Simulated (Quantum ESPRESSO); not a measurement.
# Monolayer T-PtSe2: surface electronic structure, part 4 of 6

Wanted: the bands by layer, the work function or ionisation potential, and valence spectra of monolayer T-PtSe2.

From the literature, measured:
- Band energy, conduction band minimum above the Fermi level, 1 ML: 0.24 eV (scanning tunnelling spectroscopy; MBE-grown monolayer islands on bilayer graphene; relative to Fermi level, set by substrate work function and charge transfer from graphene; average over islands). “Atomic-layer controlled THz Spintronic emission from Epitaxially grown Two dimensional PtSe2/ferromagnet heterostructures”, 2023, arxiv:2305.06895.
- Band energy, valence band maximum of the first layer, energy below the Fermi level: 1.47 eV (scanning tunnelling spectroscopy; MBE-grown first layer on HOPG; 77 K; Relative to the Fermi level, which depends on substrate and doping; not an intrinsic band energy). “Precise Layer-Dependent Electronic Structure of MBE-Grown PtSe2”, 2021, arxiv:2105.03334.
- Work function, average local work function of 1T domains: 4.94 eV (STM I(z) spectroscopy; 1T domains in patterned 1H/1T monolayer on Pt(111); Local work function from STM I(z) spectra, averaged over 1T domains of a patterned 1H/1T film on Pt(111), not a free-standing monolayer.). “Intrinsically patterned two-dimensional materials for selective adsorption of molecules and nanoclusters”, 2020, arxiv:2004.02433.

Quantum ESPRESSO 7.5; DFT, PBEsol, plane waves, ultrasoft GBRV pseudopotentials, scalar-relativistic (the session's first sound run).

So far, gap on the k-mesh (eV): step 3 (relaxation) 1.67; step 4 (self-consistent run) 1.39.

## (6) Bands by layer

The bands are solved at chosen points on the fixed potential, and their plane-wave coefficients give each state's share by layer.

File bands.in:

```
&control
  calculation = 'bands'
  prefix = 'pes'
  outdir = './tmp'
  pseudo_dir = './pp'
  verbosity = 'high'
/
&system
  ibrav = 0
  nat = 3
  ntyp = 2
  ecutwfc = 40.0
  ecutrho = 200.0
  occupations = 'smearing'
  nbnd = 22
  smearing = 'fd'
  degauss = 0.00147
/
&electrons
  conv_thr = 1.8e-08
  mixing_beta = 0.3
  electron_maxstep = 120
  mixing_mode = 'local-TF'
  diago_full_acc = .true.
/
ATOMIC_SPECIES
Se 78.9710 se_pbesol_v1.uspp.F.UPF
Pt 195.0840 pt_pbesol_v1.4.uspp.F.UPF
CELL_PARAMETERS angstrom
 3.723999940 0.000000000 0.000000000
 -1.861999970 3.225077040 0.000000000
 0.000000000 0.000000000 17.531001550
ATOMIC_POSITIONS crystal
Se 0.333333330 0.666666670 0.572719090
Pt 0.000000000 0.000000000 0.500000000
Se 0.666666670 0.333333330 0.427280910
K_POINTS crystal
48
 0.33333333 0.33333333 0.00000000 1
 0.31666667 0.31666667 0.00000000 1
 0.30000000 0.30000000 0.00000000 1
 0.28333333 0.28333333 0.00000000 1
 0.26666667 0.26666667 0.00000000 1
 0.25000000 0.25000000 0.00000000 1
 ! [... 40 more points ...]
 0.36666667 0.26666667 0.00000000 1
 0.35000000 0.30000000 0.00000000 1
```

Started as:

```sh
OMP_NUM_THREADS=1 mpirun -n 4 pw.x -nk 4 -in bands.in > bands.out
```

The log of the run:

```text
[banner, memory and clock lines left out]
Program PWSCF v.7.5 starts

          URL

     Atomic positions and unit cell read from directory:
     ./tmp/pes.save/

     Message from routine setup:
     using ibrav=0 with symmetry is DISCOURAGED, use correct ibrav instead

     G-vector sticks info

     bravais-lattice index     =            0
     lattice parameter (alat)  =       7.0373  a.u.
     unit-cell volume          =    1420.8659 (a.u.)^3
     number of atoms/cell      =            3
     number of atomic types    =            2
     number of electrons       =        28.00
     number of Kohn-Sham states=           22
     kinetic-energy cutoff     =      40.0000  Ry
     charge density cutoff     =     200.0000  Ry
     Exchange-correlation= SLA  PW   PSX  PSC
                           (   1   4  10   8   0   0   0)

     celldm(1)=   7.037340  celldm(2)=   0.000000  celldm(3)=   0.000000
     celldm(4)=   0.000000  celldm(5)=   0.000000  celldm(6)=   0.000000

     crystal axes: (cart. coord. in units of alat)
               a(1) = (   1.000000   0.000000   0.000000 )
               a(2) = (  -0.500000   0.866025   0.000000 )
               a(3) = (   0.000000   0.000000   4.707573 )

     reciprocal axes: (cart. coord. in units 2 pi/alat)
               b(1) = (  1.000000  0.577351 -0.000000 )
               b(2) = (  0.000000  1.154701  0.000000 )
               b(3) = (  0.000000 -0.000000  0.212424 )

     PseudoPot. # 1 for Se read from file:
     ./pp/se_pbesol_v1.uspp.F.UPF
     Pseudo is Ultrasoft + core correction, Zval =  6.0
     Generated by new atomic code, or converted to UPF format
     Using radial grid of  877 points,  6 beta functions with:
                l(1) =   0
                l(2) =   0
                l(3) =   1
                l(4) =   1
                l(5) =   2
                l(6) =   2
     Q(r) pseudized with  8 coefficients,  rinner =    1.300   1.300   1.300
                                                       1.300   1.300

     PseudoPot. # 2 for Pt read from file:
     ./pp/pt_pbesol_v1.4.uspp.F.UPF
     Pseudo is Ultrasoft + core correction, Zval = 16.0
     Generated by new atomic code, or converted to UPF format
     Using radial grid of  985 points,  6 beta functions with:
                l(1) =   0
                l(2) =   0
                l(3) =   1
                l(4) =   1
                l(5) =   2
                l(6) =   2
     Q(r) pseudized with  8 coefficients,  rinner =    1.300   1.300   1.300
                                                       1.300   1.300

     atomic species   valence    mass     pseudopotential
     Se                6.00    78.97100     Se( 1.00)
     Pt               16.00   195.08400     Pt( 1.00)

     12 Sym. Ops., with inversion, found

                                    s                        frac. trans.

      isym =  1     identity

 cryst.   s( 1) = (     1          0          0      )
                  (     0          1          0      )
                  (     0          0          1      )

 cart.    s( 1) = (  1.0000000 -0.0000000  0.0000000 )
                  (  0.0000000  1.0000000  0.0000000 )
                  (  0.0000000  0.0000000  1.0000000 )

      isym =  2     180 deg rotation - cart. axis [1,0,0]

 cryst.   s( 2) = (     1          0          0      )
                  (    -1         -1          0      )
                  (     0          0         -1      )

 cart.    s( 2) = (  1.0000000  0.0000000  0.0000000 )
                  (  0.0000000 -1.0000000  0.0000000 )
                  (  0.0000000  0.0000000 -1.0000000 )

      isym =  3     120 deg rotation - cryst. axis [0,0,1]

 cryst.   s( 3) = (     0          1          0      )
                  (    -1         -1          0      )
                  (     0          0          1      )

 cart.    s( 3) = ( -0.5000000 -0.8660258  0.0000000 )
                  (  0.8660250 -0.5000000  0.0000000 )
                  (  0.0000000  0.0000000  1.0000000 )

      isym =  4     120 deg rotation - cryst. axis [0,0,-1]

 cryst.   s( 4) = (    -1         -1          0      )
                  (     1          0          0      )
                  (     0          0          1      )

 cart.    s( 4) = ( -0.5000000  0.8660258  0.0000000 )
                  ( -0.8660250 -0.5000000  0.0000000 )
                  (  0.0000000  0.0000000  1.0000000 )

      isym =  5     180 deg rotation - cryst. axis [0,1,0]

 cryst.   s( 5) = (    -1         -1          0      )
[...]
cart.    s( 5) = ( -0.5000000 -0.8660258  0.0000000 )
[...]
isym =  6     180 deg rotation - cryst. axis [1,1,0]

 cryst.   s( 6) = (     0          1          0      )
[...]
cart.    s( 6) = ( -0.5000000  0.8660258  0.0000000 )
[...]
isym =  7     inversion

 cryst.   s( 7) = (    -1          0          0      )
[...]
cart.    s( 7) = ( -1.0000000  0.0000000  0.0000000 )
[...]
isym =  8     inv. 180 deg rotation - cart. axis [1,0,0]

 cryst.   s( 8) = (    -1          0          0      )
[...]
cart.    s( 8) = ( -1.0000000 -0.0000000  0.0000000 )
[...]
isym =  9     inv. 120 deg rotation - cryst. axis [0,0,1]

 cryst.   s( 9) = (     0         -1          0      )
[...]
cart.    s( 9) = (  0.5000000  0.8660258  0.0000000 )
[...]
isym = 10     inv. 120 deg rotation - cryst. axis [0,0,-1]

 cryst.   s(10) = (     1          1          0      )
[...]
cart.    s(10) = (  0.5000000 -0.8660258  0.0000000 )
[...]
isym = 11     inv. 180 deg rotation - cryst. axis [0,1,0]

 cryst.   s(11) = (     1          1          0      )
                  (     0         -1          0      )
                  (     0          0          1      )

 cart.    s(11) = (  0.5000000  0.8660258  0.0000000 )
                  (  0.8660250 -0.5000000  0.0000000 )
                  (  0.0000000  0.0000000  1.0000000 )

      isym = 12     inv. 180 deg rotation - cryst. axis [1,1,0]

 cryst.   s(12) = (     0         -1          0      )
                  (    -1          0          0      )
                  (     0          0          1      )

 cart.    s(12) = (  0.5000000 -0.8660258  0.0000000 )
                  ( -0.8660250 -0.5000000  0.0000000 )
                  (  0.0000000  0.0000000  1.0000000 )

   Cartesian axes

     site n.     atom                  positions (alat units)
         1        Se     tau(   1) = (  -0.0000000   0.5773500   2.6961169  )
[...]
k(   13) = (   0.1333333   0.2309402   0.0000000), wk =   0.0416667
        k(   14) = (   0.1166667   0.2020727   0.0000000), wk =   0.0416667
        k(   15) = (   0.1000000   0.1732052   0.0000000), wk =   0.0416667
        k(   16) = (   0.0833333   0.1443376   0.0000000), wk =   0.0416667
[...]
cryst. coord.
[...]
k(   41) = (   0.4666667   0.0666667   0.0000000), wk =   0.0416667
        k(   42) = (   0.4500000   0.1000000   0.0000000), wk =   0.0416667
        k(   43) = (   0.4333333   0.1333333   0.0000000), wk =   0.0416667
        k(   44) = (   0.4166667   0.1666667   0.0000000), wk =   0.0416667
        k(   45) = (   0.4000000   0.2000000   0.0000000), wk =   0.0416667
        k(   46) = (   0.3833333   0.2333333   0.0000000), wk =   0.0416667
        k(   47) = (   0.3666667   0.2666667   0.0000000), wk =   0.0416667
        k(   48) = (   0.3500000   0.3000000   0.0000000), wk =   0.0416667

     Dense  grid:    67793 G-vectors     FFT dimensions: (  32,  32, 150)

     Smooth grid:    48499 G-vectors     FFT dimensions: (  30,  30, 135)

     Dynamical RAM for                 wfc:       2.04 MB

     Dynamical RAM for     wfc (w. buffer):       2.04 MB

     Dynamical RAM for           str. fact:       2.07 MB

     Dynamical RAM for           local pot:       0.00 MB

     Dynamical RAM for          nlocal pot:       5.00 MB

     Dynamical RAM for                qrad:       2.27 MB

     Dynamical RAM for          rho,v,vnew:       6.62 MB

     Dynamical RAM for           G-vectors:       4.25 MB

     Dynamical RAM for          h,s,v(r/c):       0.09 MB

     Dynamical RAM for          <psi|beta>:       0.02 MB

     Dynamical RAM for                 psi:       4.08 MB

     Dynamical RAM for                hpsi:       4.08 MB

     Dynamical RAM for                spsi:       4.08 MB

     Dynamical RAM for      wfcinit/wfcrot:       4.09 MB

     Dynamical RAM for           addusdens:      49.39 MB

     The potential is recalculated from file :
     ./tmp/pes.save/charge-density

     negative rho (up, down):  1.737E-01 0.000E+00
     Starting wfcs are   20 randomized atomic wfcs +    2 random wfcs

     Band Structure Calculation
     Davidson diagonalization with overlap

     Computing kpt #:     1  of    12 on this pool

     Computing kpt #:     2  of    12 on this pool

     Computing kpt #:     3  of    12 on this pool

     Computing kpt #:     4  of    12 on this pool

     Computing kpt #:     5  of    12 on this pool

     Computing kpt #:     6  of    12 on this pool

     Computing kpt #:     7  of    12 on this pool

     Computing kpt #:     8  of    12 on this pool

     Computing kpt #:     9  of    12 on this pool

     Computing kpt #:    10  of    12 on this pool

     Computing kpt #:    11  of    12 on this pool

     Computing kpt #:    12  of    12 on this pool

     ethr =  6.43E-11,  avg # of iterations = 71.2

     End of band structure calculation

          k = 0.3333 0.5774 0.0000 (  6111 PWs)   bands (ev):

   -54.0150 -54.0150 -53.9115 -13.6556 -13.6556  -6.6457  -6.2352  -6.2352
    -4.7057  -4.7057  -3.8235  -3.4549  -2.2016  -2.2016   0.6479   0.6479
     5.0655   7.0641   7.0641   7.6267   7.7028   8.3278

          k = 0.3167 0.5485 0.0000 (  6111 PWs)   bands (ev):

   -54.0155 -54.0143 -53.9115 -13.6700 -13.6494  -6.6894  -6.2278  -6.1756
    -4.7256  -4.7047  -3.8096  -3.4488  -2.2937  -2.1096   0.5668   0.7452
     5.0544   6.8099   7.2215   7.6655   7.7238   8.1221

          k = 0.3000 0.5196 0.0000 (  6109 PWs)   bands (ev):

   -54.0160 -54.0137 -53.9116 -13.7041 -13.6416  -6.7555  -6.2164  -6.0561
    -4.7675  -4.7210  -3.7662  -3.4197  -2.4011  -1.9993   0.4985   0.8523
     5.0321   6.4994   7.3353   7.5485   7.8471   7.9412

          k = 0.2833 0.4907 0.0000 (  6105 PWs)   bands (ev):

   -54.0163 -54.0130 -53.9116 -13.7594 -13.6321  -6.7933  -6.2046  -5.9346
    -4.8263  -4.7522  -3.6973  -3.3569  -2.5099  -1.8776   0.4454   0.9521
     5.0096   6.2086   7.1495   7.5817   7.8482   7.8797

          k = 0.2667 0.4619 0.0000 (  6093 PWs)   bands (ev):

   -54.0164 -54.0124 -53.9117 -13.8359 -13.6208  -6.7896  -6.1969  -5.8341
    -4.8906  -4.7925  -3.6159  -3.2570  -2.5990  -1.7514   0.4086   1.0284
     4.9927   5.9569   6.8266   7.5556   7.8148   7.8637

          k = 0.2500 0.4330 0.0000 (  6077 PWs)   bands (ev):

   -54.0163 -54.0117 -53.9117 -13.9320 -13.6077  -6.7436  -6.1981  -5.7663
    -4.9472  -4.8364  -3.5449  -3.1218  -2.6390  -1.6269   0.3890   1.0677
     4.9845   5.7509   6.4931   7.3433   7.6213   7.7905

          k = 0.2333 0.4041 0.0000 (  6087 PWs)   bands (ev):

   -54.0161 -54.0111 -53.9119 -14.0448 -13.5931  -6.6599  -6.2123  -5.7349
    -4.9842  -4.8814  -3.5078  -2.9553  -2.6021  -1.5093   0.3878   1.0610
     4.9867   5.5890   6.1694   7.0730   7.3389   7.7050

          k = 0.2167 0.3753 0.0000 (  6077 PWs)   bands (ev):

   -54.0156 -54.0105 -53.9120 -14.1706 -13.5771  -6.5478  -6.2405  -5.7354
    -4.9943  -4.9277  -3.5057  -2.7622  -2.4861  -1.4032   0.4070   1.0064
     4.9998   5.4610   5.8627   6.7919   7.0825   7.6721

          k = 0.2000 0.3464 0.0000 (  6083 PWs)   bands (ev):

[...]
5.0230   5.3501   5.5778   6.5148   6.8676   7.6938

          k = 0.1833 0.3175 0.0000 (  6075 PWs)   bands (ev):

[...]
5.0443   5.2386   5.3287   6.2473   6.6943   7.4735

          k = 0.1667 0.2887 0.0000 (  6063 PWs)   bands (ev):

[...]
4.9711   5.1161   5.2087   5.9917   6.5491   7.1533

          k = 0.1500 0.2598 0.0000 (  6059 PWs)   bands (ev):

[...]
4.7708   4.9813   5.2474   5.7516   6.3968   6.8867

          k = 0.1333 0.2309 0.0000 (  6059 PWs)   bands (ev):

[...]
4.5604   4.8399   5.3017   5.5518   6.1909   6.7088

          k = 0.1167 0.2021 0.0000 (  6043 PWs)   bands (ev):

[...]
4.3589   4.6987   5.2089   5.5318   5.9311   6.6078

          k = 0.1000 0.1732 0.0000 (  6033 PWs)   bands (ev):

[...]
4.1666   4.5639   5.0113   5.6414   5.6494   6.5425

          k = 0.0833 0.1443 0.0000 (  6019 PWs)   bands (ev):

[...]
3.9813   4.4393   4.8138   5.3633   5.7618   6.4901

[...]
k = 0.4667 0.3464 0.0000 (  6092 PWs)   bands (ev):

[...]
3.7062   5.2278   6.6344   7.0589   7.4655   7.5345

          k = 0.4500 0.3753 0.0000 (  6077 PWs)   bands (ev):

[...]
3.8819   5.5125   6.7609   7.0928   7.3691   7.6078

          k = 0.4333 0.4041 0.0000 (  6077 PWs)   bands (ev):

[...]
4.1078   5.8253   6.9480   7.0901   7.2802   7.7165

          k = 0.4167 0.4330 0.0000 (  6081 PWs)   bands (ev):

[...]
4.3616   6.1257   6.9808   7.1910   7.3119   7.8705

          k = 0.4000 0.4619 0.0000 (  6097 PWs)   bands (ev):

   -54.0172 -54.0120 -53.9116 -13.7309 -13.6672  -7.0847  -6.1847  -5.5169
    -4.7999  -4.7165  -3.6994  -3.5132  -2.3795  -2.1311   0.6676   1.0170
     4.6129   6.3969   6.8656   7.3994   7.4591   8.0839

          k = 0.3833 0.4907 0.0000 (  6109 PWs)   bands (ev):

   -54.0167 -54.0128 -53.9116 -13.6999 -13.6658  -6.9570  -6.2110  -5.7434
    -4.7574  -4.7452  -3.7424  -3.4828  -2.3495  -2.0959   0.5782   0.9286
     4.8264   6.6429   6.8076   7.5022   7.7092   8.2654

          k = 0.3667 0.5196 0.0000 (  6115 PWs)   bands (ev):

   -54.0162 -54.0136 -53.9116 -13.6743 -13.6635  -6.8232  -6.2281  -5.9696
    -4.7380  -4.7255  -3.7820  -3.4620  -2.3170  -2.0979   0.5502   0.8340
     4.9731   6.8284   6.8691   7.6009   7.9188   8.1700

          k = 0.3500 0.5485 0.0000 (  6115 PWs)   bands (ev):

   -54.0156 -54.0143 -53.9115 -13.6602 -13.6582  -6.7020  -6.2358  -6.1541
    -4.7199  -4.7070  -3.8118  -3.4545  -2.2705  -2.1344   0.5776   0.7386
     5.0467   6.9228   7.0550   7.6744   7.7896   8.1528

     XML data file, pseudopotentials, collected wavefunctions

                                        0.00s GPU  (    1025 calls)
```

It took 23 s on 4 MPI ranks of Intel Xeon 6975P-C (Granite Rapids), shared host.

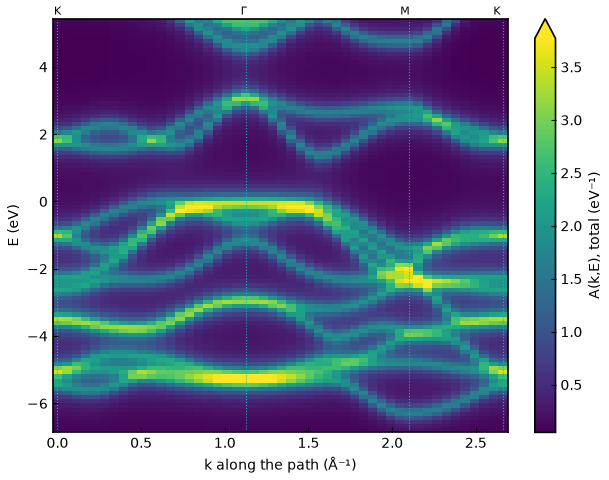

A(k,E), total over k along the path and E. Zero: valence-band maximum.

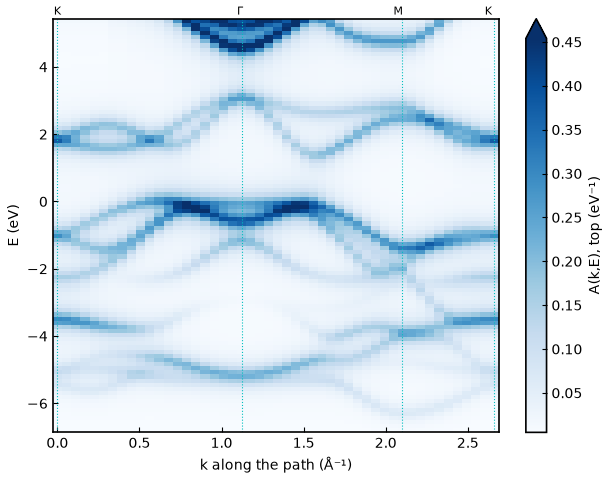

A(k,E), top over k along the path and E. Zero: valence-band maximum.

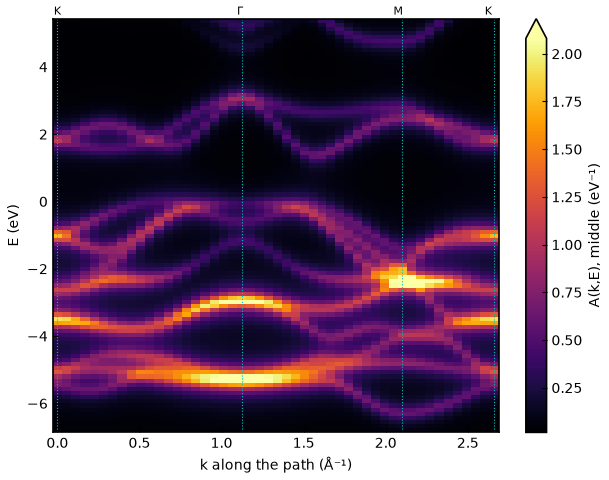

A(k,E), middle over k along the path and E. Zero: valence-band maximum.

Peaks of A(k,E) at the labelled points: for each region the eleven nearest the zero at most, each over 6 % of that point's highest, and the highest may be left out; weight and spread sum the levels within three half widths or 0.3 eV, so near peaks share levels. Peaks of the spectral function, the first 40 of 65 rows:

```
point  weight on  E (eV)  A (1/eV)  weight near the peak  rms spread of levels (eV)
    K      total    -5.4     2.306                     3                      0.194
    K      total   -5.04      3.57                     3                      0.194
    K      total   -3.52     3.389                     2                          0
    K      total   -2.62     2.202                     2                      0.184
    K      total   -2.28      2.16                     2                      0.184
    K      total      -1     3.289                     2                          0
    K      total    1.84     3.217                     2                          0
    K        top   -5.42     0.083                   0.1                      0.197
    K        top   -5.04      0.12                   0.1                      0.197
    K        top   -3.52     0.308                 0.188                          0
    K        top   -2.26     0.158                 0.094                      0.093
    K        top      -1     0.292                 0.179                          0
    K        top    1.84      0.39                 0.243                          0
    K     middle   -5.04     1.301                 1.021                      0.184
    K     middle   -3.52     1.978                 1.191                          0
    K     middle   -2.64     1.117                 0.672                       0.11
    K     middle      -1     1.746                 1.074                          0
    K     middle    1.84     1.095                 0.678                          0
    Γ      total    -5.3      4.22                     3                       0.08
    Γ      total   -2.94     3.266                     2                          0
    Γ      total   -1.18     1.916                     2                      0.297
    Γ      total   -0.58     2.204                     4                      0.463
    Γ      total   -0.06     3.478                     3                      0.249
    Γ      total    3.06     3.268                     2                          0
    Γ      total    4.58     1.938                     1                          0
    Γ        top   -5.16     0.229                 0.151                      0.058
    Γ        top   -1.16     0.216                 0.328                      0.279
    Γ        top   -0.58     0.397                 0.455                      0.401
    Γ        top   -0.08     0.256                 0.348                      0.254
    Γ        top    3.06     0.267                 0.159                          0
    Γ        top    4.58     0.487                 0.275                          0
    Γ        top    5.22     0.429                 0.453                      0.197
    Γ     middle    -5.3     2.396                 1.667                      0.075
    Γ     middle   -2.94     2.162                 1.342                          0
    Γ     middle   -1.18     0.462                 0.487                      0.297
    Γ     middle   -0.58     0.503                 0.695                      0.449
    Γ     middle   -0.06     0.412                 0.459                      0.263
    Γ     middle    3.06     0.925                 0.573                          0
    Γ     middle    4.58     0.221                 0.105                          0
    Γ     middle     5.2     0.349                 0.291                       0.18
```

(Part 4 of 6 ends here.)

[Logs are printed without paths, hosts, clocks, repeated set-up lines and the standing remarks that a program may print on its own settings, such as how far it seeks lower states.]

[Hosts, paths, dates, database ids (printed as entryN), source tags and the programs' standing remarks are cut or masked in the printed files.]

[Maps of the electrostatic potential energy from the unnamed code leave out the sawtooth potential of an applied field or a dipole correction, so their vacuum need not be flat; work functions include it.]
